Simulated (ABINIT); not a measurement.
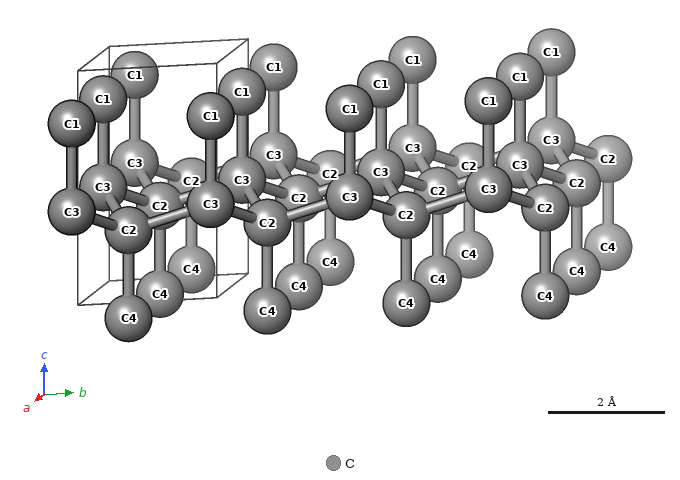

**Figure 1.** The structure (ball-and-stick view of the cell of the calculation, repeated 3 × 4 × 1, seen slightly off an axis; atoms are numbered from 1 in the order of the input). Near neighbours in the crystal (not all of them lie inside the picture): C has 4 C at 1.54 Å.

**Single-point calculation, with input and output: C**

System: C (P6₃/mmc, 4 atoms in the cell).
Method: Kohn-Sham DFT of a periodic cell, PBE, unnamed-code PAW PBE default generated set, frozen core, no spin polarisation (ABINIT 10.8.3).

The structure derives from an entry of the Crystallography Open Database.

### Input
```
pp_dirpath "./"
pseudos "C.GGA_PBE-dft.xml"

acell 2.5221 2.5221 4.1186 Angstrom
rprim
     1.0000000000     0.0000000000     0.0000000000
    -0.5000000000     0.8660254038     0.0000000000
     0.0000000000     0.0000000000     1.0000000000
ntypat 1
znucl 6
natom 4
typat 1 1 1 1
xred
     0.6666666667     0.3333333333     0.9375000000
     0.3333333333     0.6666666667     0.4375000000
     0.6666666667     0.3333333333     0.5625000000
     0.3333333333     0.6666666667     0.0625000000

ecut 12.0
pawecutdg 24.0
pawxcdev 0
pawovlp -1

kptopt 1
ngkpt 9 9 5
nshiftk 1
shiftk 0.0 0.0 0.0

ixc 11

nband 12
occopt 3
tsmear 0.05 eV

nstep 100
tolvrs 1.0e-9

iomode 3
prtwf 0
prtden 0
prteig 0
prtebands 0
```

Machine: 4 threads of Intel Xeon (Sapphire Rapids), 64 GiB of memory available, shared host.

Command:
```bash
mpirun --bind-to none -np 4 abinit run.abi > log 2>&1
```

### What the program printed
```
.Version 10.8.3 of ABINIT
 Symmetries : space group P6_3/m m c (#194); Bravais hP (primitive hexag.)
================================================================================
 Values of the parameters that define the memory need of the present run
     intxc =       0    ionmov =       0      iscf =      17    lmnmax =      13
     lnmax =       5     mgfft =      27  mpssoang =       3    mqgrid =    3001
     natom =       4  nloc_mem =       2    nspden =       1   nspinor =       1
    nsppol =       1      nsym =      24    n1xccc =       1    ntypat =       1
    occopt =       3   xclevel =       2
       mpw =         312          nfft =        6912          nkpt =          36
Pmy_natom=         1
 PAW method is used; the additional fine FFT grid is defined by:
   mgfftf=        36    nfftf =     20736
================================================================================
================================================================================

--------------------------------------------------------------------------------
------------- Echo of variables that govern the present computation ------------
--------------------------------------------------------------------------------
 -outvars: echo values of preprocessed input variables --------
            acell      4.7660782622E+00  4.7660782622E+00  7.7830260222E+00 Bohr
              amu      1.20110000E+01
             ecut      1.20000000E+01 Hartree
              ixc          11
         kptrlatt        9    0    0      0    9    0      0    0    5
          kptrlen      3.89151301E+01
            natom           4
            nband          12
            ngfft          16      16      27
          ngfftdg          24      24      36
             nkpt          36
            nstep         100
             nsym          24
           ntypat           1
           occopt           3
        pawecutdg      2.40000000E+01 Hartree
          pawovlp     -1.0000000000E+00
         pawxcdev           0
           prtden           0
        prtebands           0
           prteig           0
            prtwf           0
            rprim      1.0000000000E+00  0.0000000000E+00  0.0000000000E+00
                      -5.0000000000E-01  8.6602540380E-01  0.0000000000E+00
                       0.0000000000E+00  0.0000000000E+00  1.0000000000E+00
          spgroup         194
           tolvrs      1.00000000E-09
           tsmear      1.83746611E-03 Hartree
            typat      1  1  1  1
           useylm           1
           xangst      1.2610500000E+00  7.2806755697E-01  3.8611875000E+00
                       2.5825260071E-17  1.4561351139E+00  1.8018875000E+00
                       1.2610500000E+00  7.2806755697E-01  2.3167125000E+00
                       2.5825260071E-17  1.4561351139E+00  2.5741250000E-01
            xcart      2.3830391311E+00  1.3758482838E+00  7.2965868958E+00
                       4.8802668664E-17  2.7516965677E+00  3.4050738847E+00
                       2.3830391311E+00  1.3758482838E+00  4.3779521375E+00
                       4.8802668664E-17  2.7516965677E+00  4.8643912639E-01
             xred      6.6666666667E-01  3.3333333333E-01  9.3750000000E-01
                       3.3333333333E-01  6.6666666667E-01  4.3750000000E-01
                       6.6666666667E-01  3.3333333333E-01  5.6250000000E-01
                       3.3333333333E-01  6.6666666667E-01  6.2500000000E-02
            znucl        6.00000

================================================================================

 chkinp: Checking input parameters for consistency.

================================================================================
== DATASET  1 ==================================================================

--- !DatasetInfo
iteration_state: {dtset: 1, }
dimensions: {natom: 4, nkpt: 36, mband: 12, nsppol: 1, nspinor: 1, nspden: 1, mpw: 312, }
cutoff_energies: {ecut:  12.0, pawecutdg:  24.0, }
electrons: {nelect:   1.60000000E+01, charge:   0.00000000E+00, occopt:   3.00000000E+00, tsmear:   1.83746611E-03, }
meta: {optdriver: 0, ionmov: 0, optcell: 0, iscf: 17, paral_kgb: 0, }
...

 Exchange-correlation functional for the present dataset will be:
  GGA: Perdew-Burke-Ernzerhof functional - ixc=11
  J.P.Perdew, K.Burke, M.Ernzerhof, PRL 77, 3865 (1996)

 Real(R)+Recip(G) space primitive vectors, cartesian coordinates (Bohr,Bohr^-1):
 R(1)=  4.7660783  0.0000000  0.0000000  G(1)=  0.2098161  0.1211374  0.0000000
 R(2)= -2.3830391  4.1275449  0.0000000  G(2)=  0.0000000  0.2422748  0.0000000
 R(3)=  0.0000000  0.0000000  7.7830260  G(3)=  0.0000000  0.0000000  0.1284847
 Unit cell volume ucvol=  1.5310926E+02 bohr^3
 Angles (23,13,12)=  9.00000000E+01  9.00000000E+01  1.20000000E+02 degrees

 Coarse grid specifications (used for wave-functions):

 getcut: wavevector=  0.0000  0.0000  0.0000  ngfft=  16  16  27
         ecut(hartree)=     12.000   => boxcut(ratio)=   2.14224

 Fine grid specifications (used for densities):

 getcut: wavevector=  0.0000  0.0000  0.0000  ngfft=  24  24  36
         ecut(hartree)=     24.000   => boxcut(ratio)=   2.09741

--- Pseudopotential description ------------------------------------------------
- pspini: atom type   1  psp file is ./C.GGA_PBE-dft.xml
 Pseudopotential format is: paw10
 basis_size (lnmax)=  5 (lmn_size= 13), orbitals=   0   0   1   1   2
 Spheres core radius: rc_sph= 2.00310969
 Shapefunction is NUMERIC type: directly read from atomic data file
 Radius for shape functions =  2.00310969
 Compensation charge density is not taken into account in XC energy/potential

   1.91810178E+02                                ecore*ucvol(ha*bohr**3)
--------------------------------------------------------------------------------

================================================================================

--- !BeginCycle
iteration_state: {dtset: 1, }
solver: {iscf: 17, nstep: 100, nline: 4, wfoptalg: 10, }
tolerances: {tolvrs: 1.00E-09, }
...

     iter   Etot(hartree)      deltaE(h)  residm     nres2
 ETOT  1  -22.921817915856    -2.292E+01 1.995E-01 7.934E+00
 ETOT  2  -22.961441052416    -3.962E-02 1.149E-02 1.114E+00
 ETOT  3  -22.956477151153     4.964E-03 2.031E-03 2.265E-02
 ETOT  4  -22.956645982995    -1.688E-04 8.706E-04 2.793E-03
 ETOT  5  -22.956677573045    -3.159E-05 3.612E-04 1.411E-04
 ETOT  6  -22.956677654127    -8.108E-08 3.337E-04 3.026E-06
 ETOT  7  -22.956677727089    -7.296E-08 4.525E-04 1.149E-07
 ETOT  8  -22.956677727599    -5.101E-10 3.562E-04 5.577E-09
 ETOT  9  -22.956677727657    -5.733E-11 4.077E-04 2.887E-11

 At SCF step    9       nres2   =  2.89E-11 < tolvrs=  1.00E-09 =>converged.

 Cartesian components of stress tensor (hartree/bohr^3)
  sigma(1 1)=  4.96391928E-04  sigma(3 2)=  0.00000000E+00
  sigma(2 2)=  4.96391928E-04  sigma(3 1)=  0.00000000E+00
  sigma(3 3)= -3.46367711E-04  sigma(2 1)=  0.00000000E+00

--- !ResultsGS
iteration_state: {dtset: 1, }
comment   : Summary of ground state results
lattice_vectors:
- [  4.7660783,   0.0000000,   0.0000000, ]
- [ -2.3830391,   4.1275449,   0.0000000, ]
- [  0.0000000,   0.0000000,   7.7830260, ]
lattice_lengths: [   4.76608,    4.76608,    7.78303, ]
lattice_angles: [ 90.000,  90.000, 120.000, ] # degrees, (23, 13, 12)
lattice_volume:   1.5310926E+02
convergence: {deltae: -5.733E-11, res2:  2.887E-11, residm:  4.077E-04, diffor: null, }
etotal    :  -2.29566777E+01
entropy   :   0.00000000E+00
fermie    :   5.00632653E-01
cartesian_stress_tensor: # hartree/bohr^3
- [  4.96391928E-04,   0.00000000E+00,   0.00000000E+00, ]
- [  0.00000000E+00,   4.96391928E-04,   0.00000000E+00, ]
- [  0.00000000E+00,   0.00000000E+00,  -3.46367711E-04, ]
pressure_GPa:  -6.3394E+00
xred      :
- [  6.6667E-01,   3.3333E-01,   9.3750E-01,  C]
- [  3.3333E-01,   6.6667E-01,   4.3750E-01,  C]
- [  6.6667E-01,   3.3333E-01,   5.6250E-01,  C]
- [  3.3333E-01,   6.6667E-01,   6.2500E-02,  C]
cartesian_forces: # hartree/bohr
- [  8.47440519E-29,   3.09871007E-28,  -4.75367821E-04, ]
- [ -2.82480173E-29,  -1.46781003E-28,  -4.75367821E-04, ]
- [ -1.41240086E-28,  -2.12017005E-28,   4.75367821E-04, ]
- [  8.47440519E-29,   4.89270012E-29,   4.75367821E-04, ]
force_length_stats: {min:   4.75367821E-04, max:   4.75367821E-04, mean:   4.75367821E-04, }
...

 Integrated electronic density in atomic spheres:
 ------------------------------------------------
 Atom  Sphere_radius  Integrated_density
    1        2.00311          4.70220873
    2        2.00311          4.70220873
    3        2.00311          4.70220873
    4        2.00311          4.70220873

================================================================================

 ----iterations are completed or convergence reached----

 Mean square residual over all n,k,spin=   13.403E-07; max=  40.768E-05
 reduced coordinates (array xred) for    4 atoms
       0.666666666667      0.333333333333      0.937500000000
       0.333333333333      0.666666666667      0.437500000000
       0.666666666667      0.333333333333      0.562500000000
       0.333333333333      0.666666666667      0.062500000000
 rms dE/dt=  2.1361E-03; max dE/dt=  3.6998E-03; dE/dt below (all hartree)
    1       0.000000000000     -0.000000000000      0.003699800120
    2       0.000000000000      0.000000000000      0.003699800120
    3       0.000000000000      0.000000000000     -0.003699800120
    4       0.000000000000     -0.000000000000     -0.003699800120

 cartesian coordinates (angstrom) at end:
    1      1.26105000000000     0.72806755697466     3.86118750000000
    2      0.00000000000000     1.45613511394932     1.80188750000000
    3      1.26105000000000     0.72806755697466     2.31671250000000
    4      0.00000000000000     1.45613511394932     0.25741250000000

 cartesian forces (hartree/bohr) at end:
    1      0.00000000000000     0.00000000000000    -0.00047536782088
    2     -0.00000000000000    -0.00000000000000    -0.00047536782088
    3     -0.00000000000000    -0.00000000000000     0.00047536782088
    4      0.00000000000000     0.00000000000000     0.00047536782088
 frms,max,avg= 2.7445374E-04 4.7536782E-04   0.000E+00  0.000E+00  0.000E+00 h/b

 cartesian forces (eV/Angstrom) at end:
    1      0.00000000000000     0.00000000000000    -0.02444439617819
    2     -0.00000000000000    -0.00000000000000    -0.02444439617819
    3     -0.00000000000000    -0.00000000000000     0.02444439617819
    4      0.00000000000000     0.00000000000000     0.02444439617819
 frms,max,avg= 1.4112979E-02 2.4444396E-02   0.000E+00  0.000E+00  0.000E+00 e/A
 length scales=  4.766078262152  4.766078262152  7.783026022164 bohr
              =  2.522100000000  2.522100000000  4.118600000000 angstroms
 Fermi (or HOMO) energy (hartree) =   0.50063   Average Vxc (hartree)=  -0.48615
 Eigenvalues (hartree) for nkpt=  36  k points:
 kpt#   1, nband= 12, wtk=  0.00247, kpt=  0.0000  0.0000  0.0000 (reduced coord)
  -0.37940   -0.16455   -0.08180    0.30136    0.30136    0.40535    0.42167    0.42167
   0.59708    0.59708    0.63737    0.70178
      occupation numbers for kpt#   1
   2.00000    2.00000    2.00000    2.00000    2.00000    2.00000    2.00000    2.00000
   0.00000    0.00000    0.00000    0.00000
 prteigrs : prtvol=0 or 1, do not print more k-points.

--- !EnergyTerms
iteration_state     : {dtset: 1, }
comment             : Components of total free energy in Hartree
kinetic             :  1.36003329096805E+01
hartree             :  1.99923914518914E+00
xc                  : -7.17601771369541E+00
Ewald energy        : -2.55367483013260E+01
psp_core            :  1.25276668228645E+00
local_psp           : -1.02931146797350E+01
PAW spherical_terms :  3.19685275894386E+00
internal            : -2.29566891986565E+01
'-kT*entropy'       : -4.48024605159174E-15
total_energy        : -2.29566891986565E+01
total_energy_eV     : -6.24683336713583E+02
...

--- !EnergyTermsDC
iteration_state     : {dtset: 1, }
comment             : '"Double-counting" decomposition of free energy'
band_energy         :  1.30171363127918E+00
Ewald energy        : -2.55367483013260E+01
psp_core            :  1.25276668228645E+00
xc_dc               : -2.65249194803401E-01
PAW spherical_terms :  2.90839454907218E-01
internal            : -2.29566777276566E+01
'-kT*entropy'       : -4.48024605159174E-15
total_energy_dc     : -2.29566777276566E+01
total_energy_dc_eV  : -6.24683024571773E+02
...

--- !EnergyTermsWithPAWCore
iteration_state     : {dtset: 1, }
comment             : 'Components of total free energy, including PAW core contributions'
Total energy        : -1.52325286771636E+02
Total energy DC     : -1.52325275300636E+02
Total energy (eV)   : -4.14498221337279E+03
Total energy DC (eV): -4.14498190123098E+03
...

 Cartesian components of stress tensor (hartree/bohr^3)
  sigma(1 1)=  4.96391928E-04  sigma(3 2)=  0.00000000E+00
  sigma(2 2)=  4.96391928E-04  sigma(3 1)=  0.00000000E+00
  sigma(3 3)= -3.46367711E-04  sigma(2 1)=  0.00000000E+00

-Cartesian components of stress tensor (GPa)         [Pressure= -6.3394E+00 GPa]
- sigma(1 1)=  1.46043547E+01  sigma(3 2)=  0.00000000E+00
- sigma(2 2)=  1.46043547E+01  sigma(3 1)=  0.00000000E+00
- sigma(3 3)= -1.01904899E+01  sigma(2 1)=  0.00000000E+00

== END DATASET(S) ==============================================================
================================================================================

 -outvars: echo values of variables after computation  --------
            acell      4.7660782622E+00  4.7660782622E+00  7.7830260222E+00 Bohr
           etotal     -2.2956677728E+01
            fcart      8.4744051872E-29  3.0987100734E-28 -4.7536782088E-04
                      -2.8248017291E-29 -1.4678100348E-28 -4.7536782088E-04
                      -1.4124008645E-28 -2.1201700502E-28  4.7536782088E-04
                       8.4744051872E-29  4.8927001160E-29  4.7536782088E-04
            rprim      1.0000000000E+00  0.0000000000E+00  0.0000000000E+00
                      -5.0000000000E-01  8.6602540380E-01  0.0000000000E+00
                       0.0000000000E+00  0.0000000000E+00  1.0000000000E+00
           strten      4.9639192840E-04  4.9639192809E-04 -3.4636771102E-04
                       0.0000000000E+00  0.0000000000E+00  0.0000000000E+00
           xangst      1.2610500000E+00  7.2806755697E-01  3.8611875000E+00
                       2.5825260071E-17  1.4561351139E+00  1.8018875000E+00
                       1.2610500000E+00  7.2806755697E-01  2.3167125000E+00
                       2.5825260071E-17  1.4561351139E+00  2.5741250000E-01
             xred      6.6666666667E-01  3.3333333333E-01  9.3750000000E-01
                       3.3333333333E-01  6.6666666667E-01  4.3750000000E-01
                       6.6666666667E-01  3.3333333333E-01  5.6250000000E-01
                       3.3333333333E-01  6.6666666667E-01  6.2500000000E-02
 Calculation completed.
```

### Summary

- outcome: converged
- space group (tolerance 0.01 Å): P6₃/mmc (194)
- electrons treated: 16
- free energy: −624.6830 eV
- Fermi energy: 13.623 eV
- gap on the k-point mesh: 3.41 eV
- pressure: −6.34 GPa
- largest force (length of the vector): 0.024 eV/Å
- wall time: 5.7 s (CPU time 22 s)
- peak memory: 0.56 GiB

Points of doubt noted for this run: cutoff too low for stress; PAW spheres overlap.
